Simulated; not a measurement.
## Charge state +1 of Ta_Zr in ZrO2 (P2_1/c)

One charge state (+1) of a substitutional impurity in ZrO2 (P2_1/c), run in a cell of 96 host atoms with 1 Zr taken out and 1 Ta put in.

Program: an electronic-structure code. Level of theory: plane-wave PAW DFT, r2SCAN; relaxation and single points of a defect supercell at fixed charge in a uniform background. Results are calculated unless marked as measured.

## Step 1: Set-up

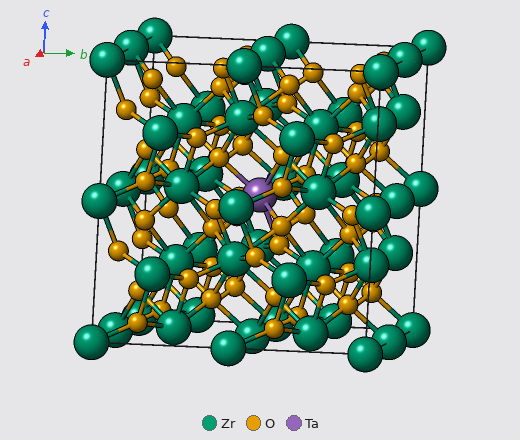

The starting structure, seen slightly off an axis (zirconium teal, oxygen orange, tantalum purple). Bonds to atoms that aren't drawn are left out. Some periodic images of atoms are drawn too.

The cell holds 96 atoms: 31 Zr, 64 O and 1 Ta. Cell: a = 10.304 Å, b = 10.454 Å, c = 10.658 Å, α = 90.0°, β = 99.4°, γ = 90.0°. It derives from ZrO2 (space group P2_1/c). Nearest the centre at fractional (0.638, 0.521, 0.605): Ta88 at 0.00 Å, O90 at 2.05 Å, O24 at 2.07 Å, O68 at 2.15 Å, O77 at 2.16 Å, O91 at 2.17 Å, O93 at 2.26 Å, O58 at 2.27 Å. The cell carries charge +1.

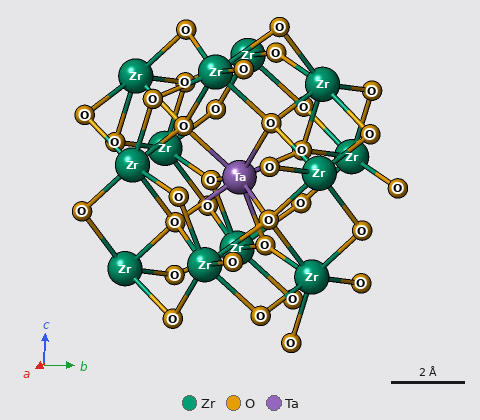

The atoms within 5 Å of the centre.

The host's dielectric constants go in as inputs: principal values (4.99, 5.46, 5.48) for the electrons alone, principal values (17.55, 22.75, 24.92) with the ions, computed on the host (DFPT, PBEsol, on the r2SCAN cell), and a cell off the functional's own equilibrium shifts the ionic part.

The cell's shortest repeat is 10.3 Å.

## Step 2: Relaxation, r2SCAN

Each atom starts 0.05 Å or so off its site in a random direction. Forces are taken at one point at (¼, ¼, ¼). The cell holds 1 electron fewer than the neutral one, with a uniform background that keeps it neutral on the whole.

qp1.relax/input.yaml

```yaml
crystal:
  lattice:
    - [5.15224356, 0.0, 0.00176417]
    - [0.0, 5.22701853, 0.0]
    - [-0.87177064, 0.0, 5.25741753]
  atoms:
    - { symbol: Zr, position: [0.7238563, 0.95788826, 0.79024022] }
    - { symbol: Zr, position: [0.7238563, 0.54211174, 0.29024022] }
    - { symbol: Zr, position: [0.2761437, 0.45788826, 0.70975978] }
    - { symbol: Zr, position: [0.2761437, 0.04211174, 0.20975978] }
    - { symbol: O, position: [0.06920479, 0.16631108, 0.84402479] }
    - { symbol: O, position: [0.06920479, 0.33368892, 0.34402479] }
    - { symbol: O, position: [0.55039684, 0.25737204, 0.0220931] }
    - { symbol: O, position: [0.44960316, 0.75737204, 0.4779069] }
    - { symbol: O, position: [0.55039684, 0.24262796, 0.5220931] }
    - { symbol: O, position: [0.44960316, 0.74262796, 0.9779069] }
    - { symbol: O, position: [0.93079521, 0.66631108, 0.65597521] }
    - { symbol: O, position: [0.93079521, 0.83368892, 0.15597521] }
  supercell: [2, 2, 2]
  defects: [{ substitution: { at: 87, symbol: Ta } }]
total_charge: 1
basis:
  ecutwfc: 500
  xc_grid: 2
hamiltonian:
  xc: r2scan
  pseudopotentials: { kind: paw, paw: { folder: soft_1 } }
kpoints:
  mp_grid: { grid: [1, 1, 1], shift: [0.25, 0.25, 0.25] }
scf:
  occupations: { method: fixed }
  max_iter: 80
output:
  forces: true
  charged_corrections:
    epsilon: [[5.41, 0.0, 0.17], [0.0, 5.46, 0.0], [0.17, 0.0, 5.06]]
    static_epsilon: [[24.57, 0.0, 1.56], [0.0, 22.75, 0.0], [1.56, 0.0, 17.9]]
relax:
  f_tol: 0.02
  max_steps: 80
  random_displacement: { amplitude: 0.05, seed: 4177 }
checkpoint:
  write: "../qp1.relax.run"
  compress: false
  write_wavefunctions: true
  write_every: 100000
```

Launch:

```console
> dft run input.yaml --threads 4 --pin off --max-ram 15073MiB --backend cpu --events-out ev --progress --plain --runs-dir out
```

Numbers of over 12 decimals in the logs are rounded to 6 here.

Output:

```text
[... repeated set-up lines and file paths are left out, and long positions are rounded to six places ...]
Engine: dft, aarch64-unknown-linux-gnu
Pseudopotentials: kind: paw
Pseudopotential: Zr, paw, valence charge 12, recommended cutoff 500 eV (meta_gga), soft_1/Zr.paw
Pseudopotential: O, paw, valence charge 6, recommended cutoff 500 eV (meta_gga), soft_1/O.paw
Pseudopotential: Ta, paw, valence charge 13, recommended cutoff 500 eV (meta_gga), soft_1/Ta.paw
Functional definition: r2SCAN
  parameter k0 = 0.174
  parameter k1 = 0.065
  parameter a1 = 4.9479
  exchange = r2scan_x(k0 = k0, k1 = k1, a1 = a1)
  correlation = r2scan_c
Crystal: 96 atoms, lattice volume = 1132.759 Å³
Basis set: ecut = 500 eV, 28759 PW (Γ), exchange–correlation on 160×160×160 points (8 copies of the dense FFT grid, shifted against one another)
Bands: 480, of which v1, the nominal top of the filled ones, is band 384 counted from 1 (383 counted from 0)
Symmetry: 1 space group operations
k-points: 1
Non-local potential: Zr, projectors of the file, l = 0: 3, l = 1: 2, l = 2: 2, l = 3: 1
Non-local potential: O, projectors of the file, l = 0: 2, l = 1: 2, l = 2: 1
Non-local potential: Ta, projectors of the file, l = 0: 3, l = 1: 2, l = 2: 2, l = 3: 1
PAW form: soft (Blöchl's): semilocal exchange-correlation on the pseudo side does not see the compensation charge
PAW frozen core: Zr, regenerated for the run's functional (the file was generated under x = pbe(κ = 0.804, μ = 0.219515), c = pbe(β = 0.066725))
PAW frozen core: O, regenerated for the run's functional (the file was generated under x = pbe(κ = 0.804, μ = 0.219515), c = pbe(β = 0.066725))
PAW frozen core: Ta, regenerated for the run's functional (the file was generated under x = pbe(κ = 0.804, μ = 0.219515), c = pbe(β = 0.066725))
PAW one-centre angular grid: Zr, 590 points (default); XC on 160 Gauss nodes
PAW one-centre angular grid: O, 302 points (default); XC on 160 Gauss nodes
PAW one-centre angular grid: Ta, 590 points (default); XC on 160 Gauss nodes
Initial density: superposition of atomic densities (chi_scale 0.1, normalization cell, long waves kept (reshape's long-wave potential 0.08 eV rms))
Initial wavefunctions: pseudopotential atomic-orbital guess
Functional: x = r2scan, c = r2scan; τ floored in thin density (d = 2e-4 eV/Å³)
SCF iter   1: F=—  HF=-176581.008205 eV  |F-HF|=—  |Δ(HF+E_count)|=         —  Δρ=6.52e-2  dr2=5.35e1  dr2_τ=9.02e0  ethr=3.10e-3  ⟨swp⟩=5.0  Hψ=1315  notcnv=0  defer=93
preconditioner: auto → Resta (q_TF=auto, 2.557 Å⁻¹)  ε∞=3.7  [insulator: Δε(μ)=4.250 eV  Ē_g=17.746 eV  n_scr=316 (ndim 8)  ℏωp=29.1 eV  f_vac=0.000  ε∞_Penn≈3.7]
SCF iter   2: F=—  HF=-176579.998093 eV  |F-HF|=—  |Δ(HF+E_count)|=    1.01e0  Δρ=3.68e-2  dr2=1.08e1  dr2_τ=1.65e0  ethr=3.10e-3  ⟨swp⟩=3.0  Hψ=774  notcnv=0  defer=92
SCF iter   3: F=—  HF=-176582.542903 eV  |F-HF|=—  |Δ(HF+E_count)|=    2.54e0  Δρ=1.48e-2  dr2=2.90e0  dr2_τ=2.17e-1  ethr=1.41e-3  ⟨swp⟩=3.0  Hψ=584  notcnv=0  defer=94
SCF iter   4: F=—  HF=-176582.514554 eV  |F-HF|=—  |Δ(HF+E_count)|=   2.83e-2  Δρ=3.48e-3  dr2=1.13e-1  dr2_τ=1.39e-2  ethr=3.78e-4  ⟨swp⟩=2.0  Hψ=773  notcnv=0  defer=94
SCF iter   5: F=—  HF=-176582.541366 eV  |F-HF|=—  |Δ(HF+E_count)|=   2.68e-2  Δρ=1.55e-3  dr2=2.34e-2  dr2_τ=2.66e-3  ethr=1.47e-5  ⟨swp⟩=3.0  Hψ=649  notcnv=0  defer=94
SCF iter   6: F=—  HF=-176582.541640 eV  |F-HF|=—  |Δ(HF+E_count)|=   2.74e-4  Δρ=6.91e-4  dr2=4.93e-3  dr2_τ=8.15e-4  ethr=3.04e-6  ⟨swp⟩=3.0  Hψ=648  notcnv=0  defer=94
SCF iter   7: F=—  HF=-176582.539576 eV  |F-HF|=—  |Δ(HF+E_count)|=   2.06e-3  Δρ=1.39e-4  dr2=1.96e-4  dr2_τ=2.29e-5  ethr=6.42e-7  ⟨swp⟩=2.0  Hψ=738  notcnv=0  defer=94
SCF iter   8: F=—  HF=-176582.539659 eV  |F-HF|=—  |Δ(HF+E_count)|=   8.28e-5  Δρ=8.70e-5  dr2=7.15e-5  dr2_τ=8.10e-6  ethr=2.55e-8  ⟨swp⟩=2.0  Hψ=645  notcnv=0  defer=94
SCF iter   9: F=-176582.539652 eV  HF=-176582.539651 eV  |F-HF|=6.88e-7  |Δ(HF+E_count)|=   8.23e-6  Δρ=1.61e-5  dr2=2.31e-6  dr2_τ=3.55e-7  ethr=1.30e-9  ⟨swp⟩=3.0  Hψ=1621  notcnv=0
SCF 1 converged in 9 iterations: F = -176582.539652 eV  dr2 = 2.31e-6
  greatest PAW one-centre occupation: 1.005 electrons in one spin orbital (limit 2), on the Zr atom at site 25 (counted from 0), in its partial waves of l = 0
relax step   1: F+E_penalty+E_count = -176582.53965168 eV  Δ(F+E_penalty+E_count) = +0.000e0 eV  max|allowed force component| = 2.719e0 eV/Å  Δτ_max = 0.0000 Å  (9 SCF iters, dr2 threshold 1.00e-5 eV, accepted)
[... the SCF cycles and remarks between the steps are left out from here to the last step ...]
relax step   2: F+E_penalty+E_count = -176584.19968857 eV  Δ(F+E_penalty+E_count) = -1.660e0 eV  max|allowed force component| = 1.315e0 eV/Å  Δτ_max = 0.1662 Å  (7 SCF iters, dr2 threshold 1.00e-4 eV, accepted)
relax step   3: F+E_penalty+E_count = -176584.92740911 eV  Δ(F+E_penalty+E_count) = -7.277e-1 eV  max|allowed force component| = 3.096e0 eV/Å  Δτ_max = 0.1577 Å  (7 SCF iters, dr2 threshold 1.00e-4 eV, accepted)
relax step   4: F+E_penalty+E_count = -176585.18235737 eV  Δ(F+E_penalty+E_count) = -2.549e-1 eV  max|allowed force component| = 2.858e-1 eV/Å  Δτ_max = 0.1179 Å  (6 SCF iters, dr2 threshold 1.00e-4 eV, accepted)
relax step   5: F+E_penalty+E_count = -176585.20370298 eV  Δ(F+E_penalty+E_count) = -2.135e-2 eV  max|allowed force component| = 7.296e-2 eV/Å  Δτ_max = 0.0264 Å  (6 SCF iters, dr2 threshold 5.10e-6 eV, accepted)
relax step   6: F+E_penalty+E_count = -176585.20540594 eV  Δ(F+E_penalty+E_count) = -1.703e-3 eV  max|allowed force component| = 3.002e-2 eV/Å  Δτ_max = 0.0171 Å  (7 SCF iters, accepted)
SCF iter   1: F=—  HF=-176585.206470 eV  |F-HF|=—  |Δ(HF+E_count)|=         —  Δρ=1.98e-4  dr2=2.82e-4  dr2_τ=7.22e-3  ethr=3.20e-7  ⟨swp⟩=5.0  Hψ=1038  notcnv=0  defer=94
SCF iter   2: F=—  HF=-176585.207519 eV  |F-HF|=—  |Δ(HF+E_count)|=   1.05e-3  Δρ=1.09e-4  dr2=8.37e-5  dr2_τ=8.03e-6  ethr=3.67e-8  ⟨swp⟩=2.0  Hψ=896  notcnv=0  defer=92
SCF iter   3: F=—  HF=-176585.205692 eV  |F-HF|=—  |Δ(HF+E_count)|=   1.83e-3  Δρ=3.72e-5  dr2=9.99e-6  dr2_τ=2.31e-6  ethr=1.09e-8  ⟨swp⟩=2.0  Hψ=738  notcnv=0  defer=92
SCF iter   4: F=—  HF=-176585.205694 eV  |F-HF|=—  |Δ(HF+E_count)|=   2.51e-6  Δρ=1.55e-5  dr2=1.39e-6  dr2_τ=2.79e-7  ethr=1.30e-9  ⟨swp⟩=2.0  Hψ=644  notcnv=0  defer=92
SCF iter   5: F=—  HF=-176585.205695 eV  |F-HF|=—  |Δ(HF+E_count)|=   6.23e-7  Δρ=7.16e-6  dr2=2.81e-7  dr2_τ=3.47e-8  ethr=1.81e-10  ⟨swp⟩=2.0  Hψ=740  notcnv=0  defer=92
SCF iter   6: F=-176585.205695 eV  HF=-176585.205695 eV  |F-HF|=1.66e-9  |Δ(HF+E_count)|=   2.20e-7  Δρ=9.19e-7  dr2=7.09e-9  dr2_τ=8.03e-10  ethr=1.30e-11  ⟨swp⟩=4.0  Hψ=1443  notcnv=0
SCF 7 converged in 6 iterations: F = -176585.205695 eV  dr2 = 7.09e-9
relax step   7: F+E_penalty+E_count = -176585.20569513 eV  Δ(F+E_penalty+E_count) = -2.892e-4 eV  max|allowed force component| = 6.644e-3 eV/Å  Δτ_max = 0.0050 Å  (6 SCF iters, accepted)
NSCF: frozen V_eff on 1 k-points
the band table was solved once a step of the walk had ended and its energy, with any forces and stress, was formed, with the checks that follow a solve (2016 applications of the Hamiltonian). They found nothing against the state; [...]
iter 1 solved again at ethr=1.00e-12 eV; its pass at ethr=3.10e-3 eV (dr2=7.20e-9 eV) is discarded
SCF iter   1: F=—  HF=-176585.205695 eV  |F-HF|=—  |Δ(HF+E_count)|=         —  Δρ=9.20e-7  dr2=7.10e-9  dr2_τ=8.03e-10  ethr=1.00e-12  ⟨swp⟩=2.0  Hψ=1712  notcnv=0
SCF iter   2: F=-176585.205695 eV  HF=-176585.205695 eV  |F-HF|=1.66e-9  |Δ(HF+E_count)|=   1.92e-9  Δρ=4.80e-7  dr2=2.02e-9  dr2_τ=2.37e-10  ethr=1.00e-12  ⟨swp⟩=3.0  Hψ=1059  notcnv=0
SCF 8 converged in 2 iterations: F = -176585.205695 eV  dr2 = 2.02e-9
NSCF: frozen V_eff on 1 k-points
the band table was solved once a step of the walk had ended and its energy, with any forces and stress, was formed, with the checks that follow a solve (1357 applications of the Hamiltonian). They found nothing against the state; [...]
SCF converged after 2 iterations
Free energy (F): -176585.205695 eV
Harris-Foulkes:  -176585.205695 eV  (|F-HF|=1.66e-9)
Internal energy: -176585.205695 eV  (E = F + TS)
E sigma→0 (E₀):  -176585.205695 eV
Fermi energy:    9.943193 eV
--- Per-component energies (eV) ---
  E_band       = -3749.427631
  E_kinetic    = 21082.448209
  E_local      = -40069.660764  (includes V_loc(G=0)·N_el)
  E_nonlocal   = 5511.861070
  E_hartree    = 13994.941934
  E_xc         = -9528.526535
  E_vxc        = -13150.457486  (∫ρ·V_xc dr)
  E_paw        = -111268.173833  (= ΣΔE_a)
  E_vpaw       = -5914.466676  (= ΣTr[D̂ρ^β])
  E_aug_tail   = 0.017120  (compensation charges beyond the density's cutoff)
  E_vtau       = 800.947882  (kinetic-family band-sum trace: ∫τ·v_τ [+ j·A + Jᵃ·Aᵃ] dr)
  E_ewald      = -56300.205131
  E_core_change = -7.907766  (= ΣΔE_core)
  E_smearing   = -0.000000  (= −TS)
  E_closure    = 0.000000  (closes the sum)
  E_deformation_potential = 20.107800  (in the stress; not in F)
  Σ components = -176585.205695   (vs F -176585.205695, Δ=0.00e0)
--- Forces (eV/Å), atoms counted from 1 ---
  atom   1  Zr     0.00269270     0.00061687     0.00089124
  atom   2  Zr     0.00041369    -0.00034837     0.00148175
  [... 21 atoms left out ...]
  atom  24  O     -0.00236761    -0.00278640    -0.00092550
  [... 33 atoms left out ...]
  atom  58  O     -0.00033478    -0.00089415     0.00163629
  [... 9 atoms left out ...]
  atom  68  O      0.00174860    -0.00289668    -0.00142679
  [... 8 atoms left out ...]
  atom  77  O      0.00041754    -0.00205982     0.00244536
  [... 9 atoms left out ...]
  atom  87  Zr     0.00127046     0.00018064    -0.00235810
  atom  88  Ta     0.00367058     0.00115096    -0.00665560
  [... 1 atom left out ...]
  atom  90  O     -0.00006465     0.00166949     0.00142603
  atom  91  O      0.00310521     0.00318873     0.00366269
  [... 1 atom left out ...]
  atom  93  O      0.00106979     0.00133875     0.00005030
  [... 3 atoms left out ...]
  max |Σ_I F_I| component: 1.31e-3 eV/Å
--- Charged-cell corrections in eV (Makov–Payne, q = +1.000 e, ε = [[24.570, 0.000, 1.560], [0.000, 22.750, 0.000], [1.560, 0.000, 17.900]]) ---
  F (periodic)     = -176585.205695  (uncorrected; the corrections below are reported, never added to it)
  E_corr1          = +0.090423  (monopole, q²α_M/2ε̄L, of the cell on which ε is isotropic)
  F Makov-Payne    = -176585.115272  (F + E_corr1; no measured alignment; for a localised charge, not one spread in a band: unchecked)
  no potential alignment in this run, which stands beside a crystal: run the host's input off dft write-host-input, and read the two finished runs by dft place-levels (neither reads a slab, a wire or a sheet, whose cell leaves a vacuum)
--- Band table (eV) ---
  k-point 0: bands = ["-59.5528", "-39.0390", "-39.0337", "-39.0153", [... 472 left out ...] "17.4299", "17.4363", "17.4670", "17.5330"]
--- Relaxed structure (7 steps of the walk, 7 accepted, 0 SCFs on fresh bases) ---
  F+E_penalty+E_count = -176585.20569513 eV   max|allowed force component| = 6.644e-3 eV/Å
  atoms:
    - { symbol: Zr, position: [0.362648, 0.479548, 0.394887] }
    - { symbol: Zr, position: [0.361803, 0.270805, 0.144889] }
    [... 21 atoms left out ...]
    - { symbol: O, position: [0.475997, 0.419232, 0.580996] }
    [... 33 atoms left out ...]
    - { symbol: O, position: [0.721144, 0.376465, 0.490869] }
    [... 9 atoms left out ...]
    - { symbol: O, position: [0.719060, 0.386564, 0.732464] }
    [... 8 atoms left out ...]
    - { symbol: O, position: [0.539263, 0.581206, 0.429519] }
    [... 9 atoms left out ...]
    - { symbol: Zr, position: [0.639237, 0.729589, 0.857026] }
    - { symbol: Ta, position: [0.637643, 0.523471, 0.605540] }
    [... 1 atom left out ...]
    - { symbol: O, position: [0.536934, 0.658304, 0.669469] }
    - { symbol: O, position: [0.770244, 0.624933, 0.517753] }
    [... 1 atom left out ...]
    - { symbol: O, position: [0.770892, 0.619512, 0.758291] }
    [... 3 atoms left out ...]
```

It took 5.3 min on 4 threads of Arm Neoverse V2, shared host; peak memory 4.2 GiB; 21 min of CPU time.

Relaxation path:

```tsv
step	energy less that of the first step (eV)	largest force component (eV/Å)
1	0.0000	2.7188
2	-1.6600	1.3150
3	-2.3878	3.0956
4	-2.6427	0.2858
5	-2.6641	0.0730
6	-2.6658	0.0300
7	-2.6660	0.0066
```

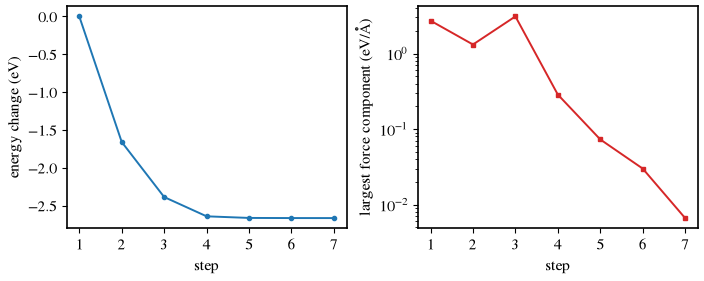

Energy and largest force along the relaxation.

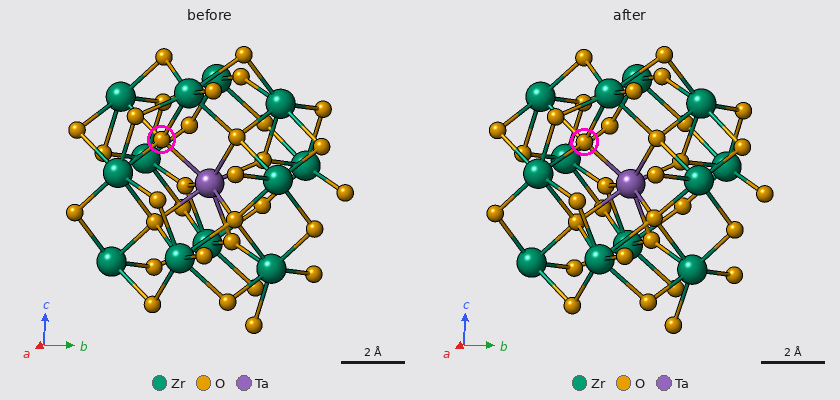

Before and after: the atoms that start within 5 Å of the centre. O68, which moves most, is ringed if it is among them.

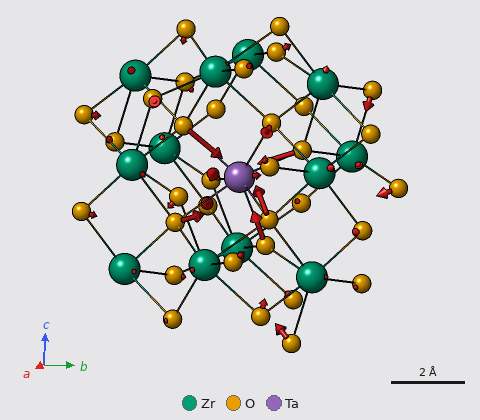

Displacements in the relaxation from the typed sites near the centre, exaggerated, the mean shift taken out; the longest in the cell stands for 0.12 Å.

The atoms that moved most (Å, from the sites as typed, ahead of the random displacement, the mean shift of all atoms taken out):

```tsv
atom	dx	dy	dz	length
O68	-0.050	0.080	-0.073	0.119
O24	0.102	0.023	0.027	0.108
O91	-0.065	-0.041	0.066	0.102
O90	0.026	-0.092	-0.031	0.100
O77	0.033	-0.023	0.075	0.084
O58	-0.043	0.052	0.016	0.069
O10	0.061	0.008	0.012	0.062
O93	-0.042	-0.021	-0.033	0.058
```

The largest force component ends at 0.0066 eV/Å, within the tolerance of 0.02 eV/Å. The energy fell by 2.67 eV, counted from the randomly displaced start.

Neighbours of Ta88 at the end:

```tsv
atom	distance (Å)
O90	1.939
O24	1.972
O68	2.052
O91	2.070
O77	2.071
O93	2.194
O58	2.222
Zr1	3.347
```

[end of part 1 of 2]

[Logs are printed without paths, hosts, clocks, repeated set-up lines and the standing remarks that a program may print on its own settings, such as how far it seeks lower states.]

[Hosts, paths, dates, database ids (printed as entryN), source tags and the programs' standing remarks are cut or masked in the printed files.]

[A defect's name tells the site on which it was built; relaxed atoms can leave that site.]

[For some hosts the program warned that the k-mesh of the response run may be too coarse for force constants and the static dielectric constant; such warnings are not shown here.]
